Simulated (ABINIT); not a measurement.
# A GW chain in ABINIT: MgTe (F-43m), part 3 of 3

How does a plane-wave GW calculation on MgTe (F-43m) run from the first input to the gap?

ABINIT 10.8.3; LDA and many-body steps on it, plane waves. Known limits of the many-body steps: not at the basis limit; no spin-orbit coupling.

So far. Step 4 (Empty states on the mesh, 4×4×4 mesh, 48 bands): On this mesh the gap is 2.179 eV. Step 5 (Screening, 4×4×4 mesh, 44 bands, screening to 87.1 eV): Local fields lower ε∞ by 15 %.

## (6) Self-energy, 4×4×4 mesh, 44 bands, screening to 87.1 eV

The self-energy is evaluated for the states that the input lists, and the levels follow from it, in one-shot runs by the linearised quasiparticle equation.

This step: G0W0 on LDA, plane waves, norm-conserving pseudopotentials.

File run.abi:

```
acell 3*1.0 Angstrom
rprim 
  0.000000000000 3.231998823900 3.231998823900
  3.231998823900 0.000000000000 3.231998823900
  3.231998823900 3.231998823900 0.000000000000
ntypat 2
znucl 12 52
natom 2
typat 1 2
xred 
  0.000000000000 0.000000000000 0.000000000000
  0.750000000000 0.750000000000 0.750000000000
pp_dirpath "pseudos"
pseudos "Mg.upf, Te.upf"
ecut 39
ngkpt 4 4 4
nshiftk 1
shiftk 0 0 0
kptopt 1
chksymbreak 0
istwfk *1
occopt 1
irdwfk 1
optdriver 4
nband 44
gwcalctyp 0
ecutsigx 39
symsigma 1
nkptgw 1
kptgw 
  0.0000000000 0.0000000000 0.0000000000
bdgw 
  15 21
ecuteps 3.2
irdscr 1
ppmodel 1
indata_prefix "in"
outdata_prefix "out"
tmpdata_prefix "tmp"
```

Command:

```bash
$ OMP_NUM_THREADS=1 mpirun -n 4 abinit run.abi > log
```

Numbers of over 12 decimals in the logs are rounded to 6 here.

Log:

```text
.Version 10.8.3 of ABINIT. v10.8.2 released Aug 2026.

 Symmetries : space group F-4 3 m (#216); Bravais cF (face-center cubic)
[... echo of the input left out ...]
== DATASET  1 ==================================================================
-   mpi_nproc: 4, omp_nthreads: 1 (-1 if OMP is not activated)

--- !DatasetInfo
iteration_state: {dtset: 1, }
dimensions: {natom: 2, nkpt: 8, mband: 44, nsppol: 1, nspinor: 1, nspden: 1, mpw: 5346, }
cutoff_energies: {ecut:  39.0, pawecutdg:  -1.0, }
electrons: {nelect:   3.40000000E+01, charge:   0.00000000E+00, occopt:   1.00000000E+00, tsmear:   1.00000000E-02, }

 SIGMA: Calculation of the GW corrections

 Based on a program developped by R.W. Godby, V. Olevano, G. Onida, and L. Reining.
 Incorporated in ABINIT by V. Olevano, G.-M. Rignanese, and M. Torrent.
.Using double precision arithmetic ; gwpc =  8

[... cell and pseudopotentials left out ...]
--------------------------------------------------------------------------------

 ==== K-mesh for the wavefunctions ====
 Number of points in the irreducible wedge :     8
[... list of points left out ...]
 Together with 24 symmetry operations and time-reversal symmetry
 yields    64 points in the full Brillouin Zone.

 ==== Q-mesh for screening function ====
 Number of points in the irreducible wedge :     8
[... list of points left out ...]
 Together with 24 symmetry operations and time-reversal symmetry
 yields    64 points in the full Brillouin Zone.

 vcoul_init : cutoff-mode = AUXILIARY_FUNCTION
 q-points for optical limit:   1
     1)      0.000010    0.000020    0.000030
 setmesh: FFT mesh size selected  =    50x   50x   50
          total number of points  =       125000

 Number of electrons calculated from density =   34.0000; Expected =   34.0000
 average of density, n =  0.074617
 r_s =    1.4735
 omega_plasma =   26.3497 [eV]

 === KS Band Gaps ===
  >>>> For spin  1
   Minimum direct gap =   2.1792 [eV], located at k-point      :   0.0000  0.0000  0.0000
   Fundamental gap    =   2.1792 [eV], Top of valence bands at :   0.0000  0.0000  0.0000
                                       Bottom of conduction at :   0.0000  0.0000  0.0000
 SIGMA fundamental parameters:
 PLASMON POLE MODEL  1
 number of plane-waves for SigmaX                 5209
 number of plane-waves for SigmaC and W            137
 number of plane-waves for wavefunctions          5209
 number of bands                                    44
 number of independent spin polarizations            1
 number of spinorial components                      1
 number of k-points in IBZ                           8
 number of q-points in IBZ                           8
 number of symmetry operations                      24
 number of k-points in BZ                           64
 number of q-points in BZ                           64
 number of frequencies for dSigma/dE                 9
 frequency step for dSigma/dE [eV]                0.25
 number of omega for Sigma on real axis              0
 max omega for Sigma on real axis  [eV]           0.00
 zcut for avoiding poles [eV]                     0.10

 EPSILON^-1 parameters (SCR file):
 dimension of the eps^-1 matrix on file            137
 dimension of the eps^-1 matrix used               137
 number of plane-waves for wavefunctions          5209
 number of bands                                    44
 number of q-points in IBZ                           8
 number of frequencies                               2
 number of real frequencies                          1
 number of imag frequencies                          1

 matrix elements of self-energy operator (all in [eV])

 Perturbative Calculation

--- !SelfEnergy_ee
iteration_state: {dtset: 1, }
kpoint     : [   0.000,    0.000,    0.000, ]
spin       : 1
KS_gap     :    2.179
QP_gap     :    3.327
Delta_QP_KS:    1.148
data: !SigmaeeData |
     Band     E0 <VxcDFT>   SigX SigC(E0)      Z dSigC/dE  Sig(E)    E-E0       E
       15   2.493 -12.856 -14.868   1.916   0.790  -0.266 -12.931  -0.076   2.417
       16   2.493 -12.856 -14.868   1.916   0.790  -0.266 -12.931  -0.076   2.417
       17   2.493 -12.856 -14.868   1.916   0.790  -0.266 -12.931  -0.076   2.417
       18   4.672 -10.278  -6.103  -2.854   0.812  -0.232  -9.206   1.072   5.744
       19   7.903  -9.368  -4.708  -3.393   0.800  -0.251  -8.355   1.014   8.917
       20   7.903  -9.368  -4.708  -3.393   0.800  -0.251  -8.355   1.014   8.917
       21   7.903  -9.368  -4.708  -3.393   0.800  -0.251  -8.355   1.014   8.917

== END DATASET(S) ==============================================================
================================================================================

 -outvars: echo values of variables after computation  --------
           etotal      0.0000000000E+00
            nband          44
             nkpt           8
          spgroup         216
 [... the other variables as echoed above ...]

 Calculation completed.
```

Elapsed: 3.9 s, on 4 MPI ranks of Arm Neoverse V1, shared host; peak memory 0.88 GiB.

Numbers from this step:

```yaml
g0w0_gap_on_the_points_computed: 3.327 eV
starting_gap_on_the_mesh: 2.179 eV
k_of_the_valence_top: 0, 0, 0
k_of_the_conduction_bottom: 0, 0, 0
z_at_the_valence_top: 0.79
z_at_the_conduction_bottom: 0.812
least_direct_g0w0_gap_on_the_computed_points: 3.327 eV
```

The gap on the mesh goes from 2.18 eV to 3.33 eV, a correction of +1.15 eV.

Limits: finite bands, cutoff and mesh; no spin-orbit coupling. v1 is the top filled band, c1 the lowest empty one. The levels before and after the correction (eV, zero at the valence-band top of each column):

|  | conduction bottom | valence top |
| --- | --- | --- |
| Kohn-Sham | 2.18 | 0.00 |
| G0W0 | 3.33 | 0.00 |

|  | level | energy (eV) |
| --- | --- | --- |
| Kohn-Sham | Γ v3-v1 | 0.000 |
| Kohn-Sham | Γ c1 | 2.179 |
| Kohn-Sham | Γ c2-c4 | 5.411 |
| G0W0 | Γ v3-v1 | 0.000 |
| G0W0 | Γ c1 | 3.327 |
| G0W0 | Γ c2-c4 | 6.500 |

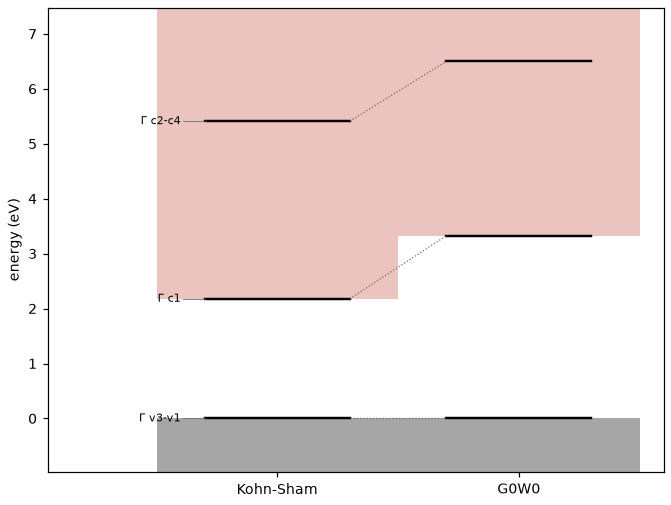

Levels before and after the correction. Shaded: valence and conduction bands.

## (7) Where the time went

Times are wall times on 4 MPI ranks of Arm Neoverse V1, shared host, good to a factor of about two.

| step | time | share | memory (GiB) |
| --- | --- | --- | --- |
| ground state | 20 s | 28 % | 0.37 |
| bands along the symmetry lines | 24 s | 33 % | 0.37 |
| empty states on the mesh | 12 s | 17 % | 0.31 |
| screening | 12 s | 17 % | 0.82 |
| self-energy | 3.9 s | 5 % | 0.88 |

## (8) Outcome

| Property | Result |
| --- | --- |
| LDA gap | 2.18 eV, direct |
| G0W0 gap on the mesh | 3.33 eV |
| GW settings | 4×4×4 mesh, 44 bands, screening to 87.1 eV, Godby-Needs plasmon pole |
| known limits | not at the basis limit; no spin-orbit coupling |

In words: G0W0 moves the gap on the mesh from 2.18 eV to 3.33 eV (+1.15 eV), with Z of 0.79 and 0.81 at the edges. Local fields lower the RPA ε∞ on this mesh from 7.72 to 6.56. Only 1 of the mesh's irreducible points was corrected, so a valley elsewhere could overtake. Bands and cutoff are finite, so the gap is not at the basis limit. The miss can reach some tenths of an eV and take either sign; the mesh is an error of its own. In the G0W0 run levels were corrected at 1 k point alone, so a gap called «on the mesh» is the least over those, and an edge elsewhere would be missed. The many-body steps are scalar-relativistic: spin-orbit coupling is not in them.

[Paths, hosts, dates, memory and timing lines, banners, echoed tables and standing remarks are left out of the program output.]

[Logs are printed without paths, hosts, clocks, repeated set-up lines and the standing remarks that a program may print on its own settings, such as how far it seeks lower states.]

[Runs of the session that timed out or met a known fault of the program may be left out.]

[Hosts, paths, dates, database ids (printed as entryN), source tags and the programs' standing remarks are cut or masked in the printed files.]

[G0W0 gaps are taken among the corrected bands and points alone; a level outside them can change the order at an edge.]

[Where the unnamed code stands beside ABINIT at settings called matched, ABINIT's density can come from a denser mesh and the files from another edition; pairs whose starting gaps differed by over 0.03 eV were left out, so agreement reads better than it is.]
